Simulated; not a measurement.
# Run report: LiLuF$_{4}$, single-point calculation

- system: LiLuF$_{4}$ (C2/c, 12 atoms in the cell)
- method: DFT PBE+U, scalar-relativistic, plane waves, PAW, Ueff = 7 eV on F p, no spin polarisation

The structure derives from a Materials Project entry. Figures and captions count atoms from 1; the log counts them from 0 in places.

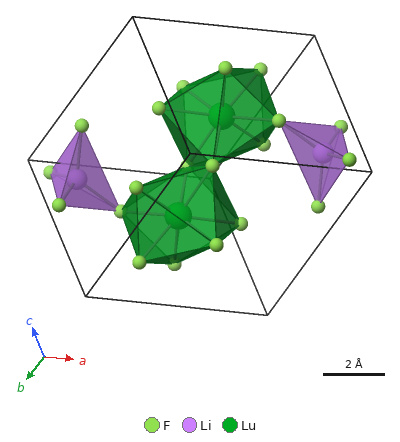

*The structure as given in the input (polyhedral view of the cell of the calculation, seen at an oblique angle; polyhedra are completed across the faces of the cell). An atom can appear more than once, as a periodic image.*

**Input file**
```yaml
crystal:
  lattice:
    - [3.56321423, -5.20421622, 0.0]
    - [3.56321423, 5.20421622, 0.0]
    - [-3.53318018, 0.0, 3.61787082]
  atoms:
    - { symbol: F, position: [0.62913126, 0.04092036, 0.36790846] }
    - { symbol: F, position: [0.75983708, 0.67340745, 0.29439158] }
    - { symbol: F, position: [0.32659255, 0.24016292, 0.20560842] }
    - { symbol: F, position: [0.37086874, 0.95907964, 0.63209154] }
    - { symbol: F, position: [0.67340745, 0.75983708, 0.79439158] }
    - { symbol: F, position: [0.24016292, 0.32659255, 0.70560842] }
    - { symbol: F, position: [0.04092036, 0.62913126, 0.86790846] }
    - { symbol: F, position: [0.95907964, 0.37086874, 0.13209154] }
    - { symbol: Li, position: [0.11992687, 0.88007313, 0.75] }
    - { symbol: Li, position: [0.88007313, 0.11992687, 0.25] }
    - { symbol: Lu, position: [0.37412961, 0.62587039, 0.25] }
    - { symbol: Lu, position: [0.62587039, 0.37412961, 0.75] }
basis:
  ecutwfc: 420
kpoints:
  mp_grid: { grid: [4, 4, 6] }
hamiltonian:
  xc: pbe
  hubbard: { sites: [{ species: F, l: p, u_eff: 7.0 }] }
scf:
  occupations: { method: gaussian, width: 0.1 }
output:
  forces: true
  stress: true
  eigenvalues: true
```

Command:
```bash
dft run input.yaml --threads 8 --pin off --max-ram 14336MiB --backend cpu --events-out ev --progress --plain --runs-dir out
```

**Log**
```
F: projections on atomic orbitals take those of the free atom [He] 2s2 2p5, of charge +0.00 (hamiltonian.pseudopotentials.projection_atoms); the dataset's partial waves leave at most 1.6e-8 of an orbital's norm unspanned inside its sphere
Li: projections on atomic orbitals take those of the free atom 1s2 2s1, of charge +0.00 (hamiltonian.pseudopotentials.projection_atoms); the dataset's partial waves leave at most 8.9e-11 of an orbital's norm unspanned inside its sphere
Lu: projections on atomic orbitals take those of the free atom [Kr 4d10] 4f14 5s2 5p6 5d1 6s2, of charge +0.00 (hamiltonian.pseudopotentials.projection_atoms); the dataset's partial waves leave at most 5.1e-5 of an orbital's norm unspanned inside its sphere
Engine: dft, x86_64-unknown-linux-gnu
Pseudopotentials: kind: paw
Pseudopotential: F, paw, valence charge 7, recommended cutoff 420 eV (normal), F.paw
Pseudopotential: Li, paw, valence charge 3, recommended cutoff 420 eV (normal), Li.paw
Pseudopotential: Lu, paw, valence charge 25, recommended cutoff 420 eV (normal), Lu.paw
Functional definition: PBE
  parameter kappa = 0.804
  parameter beta = 0.06672455060314922
  exchange = pbe_x(kappa = kappa, mu = beta*pi^2/3)
  correlation = pbe_c(beta = beta)
Crystal: 12 atoms, lattice volume = 134.178 Å³
Basis set: ecut = 420 eV, 2623 PW (Γ), exchange–correlation on 90×90×72 points (8 copies of the dense FFT grid, shifted against one another)
Bands: 68, of which v1, the nominal top of the filled ones, is band 56 counted from 1 (55 counted from 0)
Symmetry: 4 space group operations
Space group: C2/c (ITA 15), of the structure as read, at distance tolerance 5.1e-5 Å
k-points: 34 of 96
Non-local potential: F, projectors of the file, l = 0: 2, l = 1: 2, l = 2: 1
Non-local potential: Li, projectors of the file, l = 0: 3, l = 1: 2, l = 2: 1
Non-local potential: Lu, projectors of the file, l = 0: 3, l = 1: 2, l = 2: 2, l = 3: 3
PAW form: soft (Blöchl's): semilocal exchange-correlation on the pseudo side does not see the compensation charge
PAW one-centre angular grid: F, 110 points (default); XC on 64 Gauss nodes
PAW one-centre angular grid: Li, 110 points (default); XC on 64 Gauss nodes
PAW one-centre angular grid: Lu, 590 points (default); XC on 64 Gauss nodes
Initial density: superposition of atomic densities (chi_scale 0.1, normalization cell, long waves of neutral atoms under a Hubbard term (reshape's long-wave potential 0.05 eV rms, cloud 2.44 Å wide))
Initial wavefunctions: pseudopotential atomic-orbital guess
Functional: x = pbe(κ = 0.804, μ = 0.2195149727645171), c = pbe(β = 0.06672455060314922)
SCF iter   1: F=—  HF=-36373.439475 eV  |F-HF|=—  |Δ(HF+E_count)|=         —  Δρ=1.97e-1  dr2=5.85e1  ethr=3.10e-3  ⟨swp⟩=6.0  Hψ=10072  notcnv=0
preconditioner: auto → Resta (q_TF=auto, 2.647 Å⁻¹)  ε∞=4.3  [insulator: Δε(μ)=4.587 eV  Ē_g=17.983 eV  σ=0.100 eV  W_gap=1.00  n_scr=36 (ndim 8)  ℏωp=32.7 eV  f_vac=0.016  D(μ)=0.00/eV (n_scr^D=0)  ε∞_Penn≈4.3]
SCF iter   2: F=—  HF=-36358.247480 eV  |F-HF|=—  |Δ(HF+E_count)|=    1.52e1  Δρ=6.47e-2  dr2=6.34e0  ethr=3.10e-3  ⟨swp⟩=5.1  Hψ=6964  notcnv=0  defer=272
SCF iter   3: F=—  HF=-36355.402326 eV  |F-HF|=—  |Δ(HF+E_count)|=    2.85e0  Δρ=4.19e-2  dr2=3.21e0  ethr=3.10e-3  ⟨swp⟩=3.2  Hψ=5786  notcnv=0  defer=272
SCF iter   4: F=—  HF=-36354.452469 eV  |F-HF|=—  |Δ(HF+E_count)|=   9.50e-1  Δρ=1.58e-2  dr2=3.15e-1  ethr=2.86e-3  ⟨swp⟩=4.2  Hψ=5125  notcnv=0  defer=272
SCF iter   5: F=—  HF=-36354.592474 eV  |F-HF|=—  |Δ(HF+E_count)|=   1.40e-1  Δρ=8.77e-3  dr2=8.47e-2  ethr=2.81e-4  ⟨swp⟩=3.6  Hψ=6558  notcnv=0  defer=272
SCF iter   6: F=—  HF=-36354.650014 eV  |F-HF|=—  |Δ(HF+E_count)|=   5.75e-2  Δρ=1.68e-3  dr2=4.00e-3  ethr=7.56e-5  ⟨swp⟩=2.5  Hψ=4222  notcnv=0  defer=272
SCF iter   7: F=—  HF=-36354.652748 eV  |F-HF|=—  |Δ(HF+E_count)|=   2.73e-3  Δρ=4.86e-4  dr2=4.23e-4  ethr=3.57e-6  ⟨swp⟩=2.9  Hψ=4655  notcnv=0  defer=271
SCF iter   8: F=—  HF=-36354.653220 eV  |F-HF|=—  |Δ(HF+E_count)|=   4.72e-4  Δρ=2.69e-4  dr2=7.75e-5  ethr=3.78e-7  ⟨swp⟩=3.0  Hψ=5389  notcnv=0  defer=271
SCF iter   9: F=—  HF=-36354.653211 eV  |F-HF|=—  |Δ(HF+E_count)|=   9.50e-6  Δρ=8.76e-5  dr2=7.57e-6  ethr=6.92e-8  ⟨swp⟩=2.5  Hψ=4321  notcnv=0  defer=271
SCF iter  10: F=—  HF=-36354.653211 eV  |F-HF|=—  |Δ(HF+E_count)|=   5.55e-7  Δρ=3.93e-5  dr2=1.09e-6  ethr=6.76e-9  ⟨swp⟩=2.1  Hψ=3915  notcnv=0  defer=271
SCF iter  11: F=-36354.653211 eV  HF=-36354.653211 eV  |F-HF|=4.94e-8  |Δ(HF+E_count)|=   2.53e-8  Δρ=6.95e-6  dr2=6.21e-8  ethr=8.93e-11  ⟨swp⟩=15.3  Hψ=19822  notcnv=0
SCF 1 converged in 11 iterations: F = -36354.653211 eV  dr2 = 6.21e-8
  greatest PAW one-centre occupation: 1.000 electrons in one spin orbital (limit 2), on the Li atom at site 9 (counted from 0), in its partial waves of l = 0
```

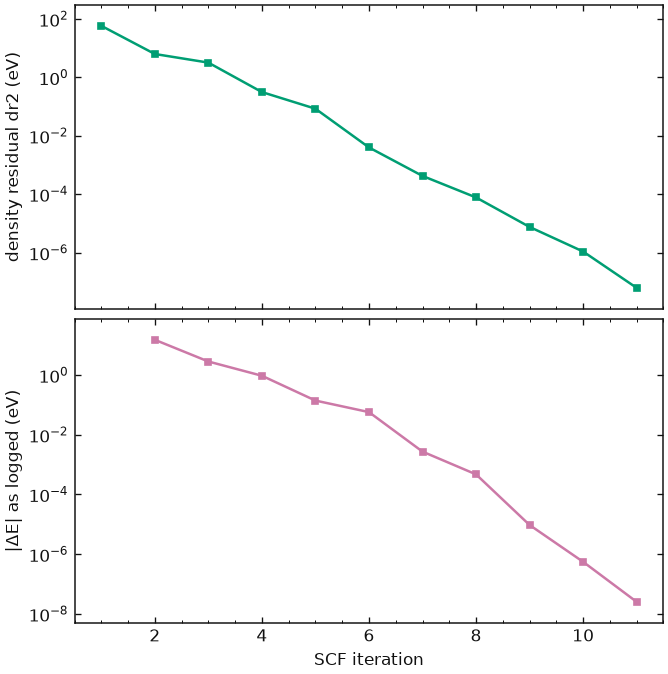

*Convergence of the self-consistent field: density residual dr2 and size of the energy change against the SCF iteration.*

The residual falls at every step.

```
SCF converged after 11 iterations
Free energy (F): -36354.653211 eV
Harris-Foulkes:  -36354.653211 eV  (|F-HF|=4.94e-8)
Internal energy: -36354.653211 eV  (E = F + TS)
E sigma→0 (E₀):  -36354.653211 eV
Fermi energy:    8.707249 eV
--- Per-component energies (eV) ---
  E_band       = -615.025358
  E_kinetic    = 2553.687973
  E_local      = -19806.546201  (includes V_loc(G=0)·N_el)
  E_nonlocal   = 1683.243648
  E_hartree    = 8161.176864
  E_xc         = -1102.845851
  E_vxc        = -1370.977311  (∫ρ·V_xc dr)
  E_hubbard    = 7.478189  (on-site DFT+U / exact-exchange correction)
  E_vhub       = -145.175475  (the Hubbard potential's part of the band-sum identity)
  E_paw        = -16400.586818  (= ΣΔE_a)
  E_vpaw       = 148.386159  (= ΣTr[D̂ρ^β])
  E_aug_tail   = 0.016679  (compensation charges beyond the density's cutoff)
  E_ewald      = -11450.277694
  E_smearing   = -0.000000  (= −TS)
  E_closure    = 0.000000  (closes the sum)
  Σ components = -36354.653211   (vs F -36354.653211, Δ=0.00e0)
--- Forces (eV/Å), atoms counted from 1 ---
  atom   1  F      0.50974972    -0.14090314    -0.13468821
  atom   2  F      0.12132810    -0.10748740     0.51846513
  atom   3  F     -0.12132810    -0.10748740    -0.51846513
  atom   4  F     -0.50974972     0.14090314     0.13468821
  atom   5  F      0.12132810     0.10748740     0.51846513
  atom   6  F     -0.12132810     0.10748740    -0.51846513
  atom   7  F      0.50974972     0.14090314    -0.13468821
  atom   8  F     -0.50974972    -0.14090314     0.13468821
  atom   9  Li     0.00000000    -0.04613702    -0.00000000
  atom  10  Li    -0.00000000     0.04613702     0.00000000
  atom  11  Lu    -0.00000000    -0.01334276     0.00000000
  atom  12  Lu     0.00000000     0.01334276     0.00000000
  max |Σ_I F_I| component: 1.11e-16 eV/Å
--- Stress (GPa, compression-positive) ---
        9.780261      -0.000000       0.062861
       -0.000000      11.756305      -0.000000
        0.062850      -0.000000       9.773468
  P = ⅓ Tr σ = 10.4367 GPa (104.367 kbar)
--- Band table (eV; the first three rows and the last of 34) ---
  k-point 0: bands = ["-47.3032", "-47.3001", "-35.5622", "-35.5621", "-18.7145", "-18.4777", "-18.4614", "-18.3301", "-18.3220", "-18.0338", "-15.0525", "-14.2623", "-14.1159", "-13.9795", "-13.9511", "-13.9460", "-13.9068", "-13.6943", "-0.4848", "-0.3631", "-0.3102", "-0.2105", "-0.1242", "-0.0867", "0.2374", "0.2808", "0.4726", "0.4920", "0.7510", "0.8052", "1.2923", "1.2952", "1.3557", "1.4332", "1.5723", "1.6002", "1.6143", "1.6723", "2.0050", "2.0292", "2.0347", "2.2128", "4.2157", "4.2172", "4.2199", "4.2259", "4.2693", "4.2795", "4.2807", "4.2815", "4.2850", "4.2878", "4.3164", "4.3216", "4.3627", "4.4045", "13.0075", "13.3646", "13.3741", "13.8972", "15.0767", "15.1434", "15.2281", "15.4862", "15.6613", "15.7242", "16.5820", "17.8677"]
  k-point 1: bands = ["-47.3026", "-47.2983", "-35.5625", "-35.5617", "-18.7182", "-18.5067", "-18.4685", "-18.3402", "-18.2887", "-18.0273", "-14.9538", "-14.3314", "-14.1289", "-14.0359", "-13.9761", "-13.9250", "-13.8794", "-13.6756", "-0.5571", "-0.3018", "-0.2634", "-0.2252", "-0.0564", "0.0773", "0.2056", "0.2199", "0.5452", "0.7015", "0.7749", "0.7845", "1.2431", "1.2453", "1.3097", "1.3330", "1.5228", "1.6139", "1.6376", "1.7163", "1.8412", "1.9609", "2.0493", "2.1461", "4.2113", "4.2202", "4.2203", "4.2361", "4.2581", "4.2666", "4.2732", "4.2909", "4.2921", "4.3040", "4.3067", "4.3135", "4.3685", "4.4027", "13.3145", "13.4318", "13.5140", "13.9133", "14.8964", "15.1673", "15.3275", "15.3454", "15.6302", "15.8242", "16.7913", "18.0060"]
  k-point 2: bands = ["-47.3011", "-47.2967", "-35.5624", "-35.5613", "-18.7130", "-18.5960", "-18.4507", "-18.3797", "-18.1933", "-18.0377", "-14.7083", "-14.4103", "-14.1733", "-14.1494", "-14.0081", "-14.0074", "-13.7780", "-13.6720", "-0.5621", "-0.3314", "-0.2560", "0.0138", "0.0382", "0.1926", "0.2608", "0.4024", "0.4442", "0.6982", "0.7682", "1.0452", "1.0939", "1.1649", "1.2430", "1.3920", "1.4738", "1.5074", "1.5084", "1.6147", "1.7166", "1.8707", "2.0323", "2.0862", "4.2105", "4.2200", "4.2276", "4.2416", "4.2442", "4.2645", "4.2760", "4.2865", "4.2893", "4.2970", "4.3074", "4.3199", "4.3793", "4.3982", "13.3657", "13.5074", "13.9843", "14.4016", "14.8260", "15.1222", "15.2135", "15.5652", "15.5793", "16.0339", "16.8894", "17.8337"]
  k-point 33: bands = ["-47.2986", "-47.2986", "-35.5617", "-35.5617", "-18.6791", "-18.6791", "-18.4167", "-18.4167", "-18.0939", "-18.0939", "-14.4837", "-14.4837", "-14.2405", "-14.2405", "-14.0236", "-14.0236", "-13.7073", "-13.7073", "-0.4557", "-0.4557", "-0.1513", "-0.1513", "0.2460", "0.2460", "0.2638", "0.2638", "0.7154", "0.7154", "0.9132", "0.9132", "1.0246", "1.0246", "1.3160", "1.3160", "1.4762", "1.4762", "1.5074", "1.5074", "1.7690", "1.7690", "2.0561", "2.0561", "4.2141", "4.2141", "4.2356", "4.2356", "4.2630", "4.2630", "4.2745", "4.2745", "4.2874", "4.2874", "4.3172", "4.3172", "4.3923", "4.3923", "13.4743", "13.4743", "14.1704", "14.1704", "15.0814", "15.0814", "15.5796", "15.5796", "16.0510", "16.0510", "17.2408", "17.2408"]
Occupation matrices written to [file]
```

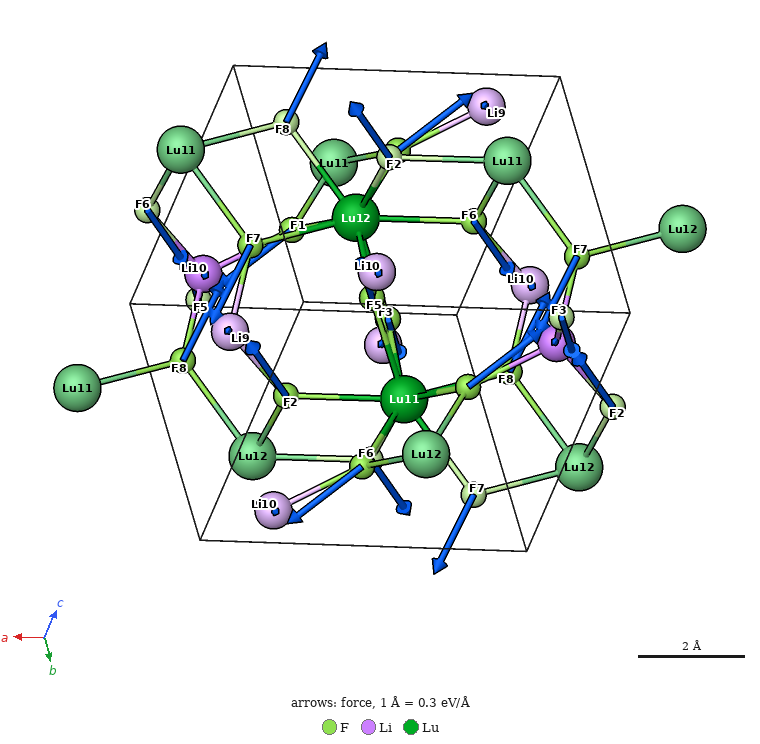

*Forces on the atoms as blue arrows (ball-and-stick view of the cell of the calculation, seen at an oblique angle; neighbours outside the cell are drawn fainter; atoms are numbered from 1 in the order of the input); the smallest are left out.*

The largest act on F1, F4, F7, F8 (0.55 eV/Å); F2, F3, F5, F6 (0.54 eV/Å). The geometry is not a stationary point of this energy.

**Results in brief**

| quantity | value |
| --- | --- |
| outcome | converged |
| space group (tolerance 0.01 Å) | C2/c (15) |
| electrons treated | 112 |
| free energy | −36354.6532 eV |
| Fermi energy | 8.707 eV |
| gap on the k-point mesh | 8.60 eV |
| pressure | 10.44 GPa |
| largest force (length of the vector) | 0.546 eV/Å |
| hardware | 8 threads of AMD EPYC (Zen 5), 32 GiB of memory available, shared host |
| wall time | 1.9 s (CPU time 13 s) |
| peak memory | 1 GiB |

**Notes**

The cell is under a pressure of 10.4 GPa at this level, so it is not at its equilibrium volume.
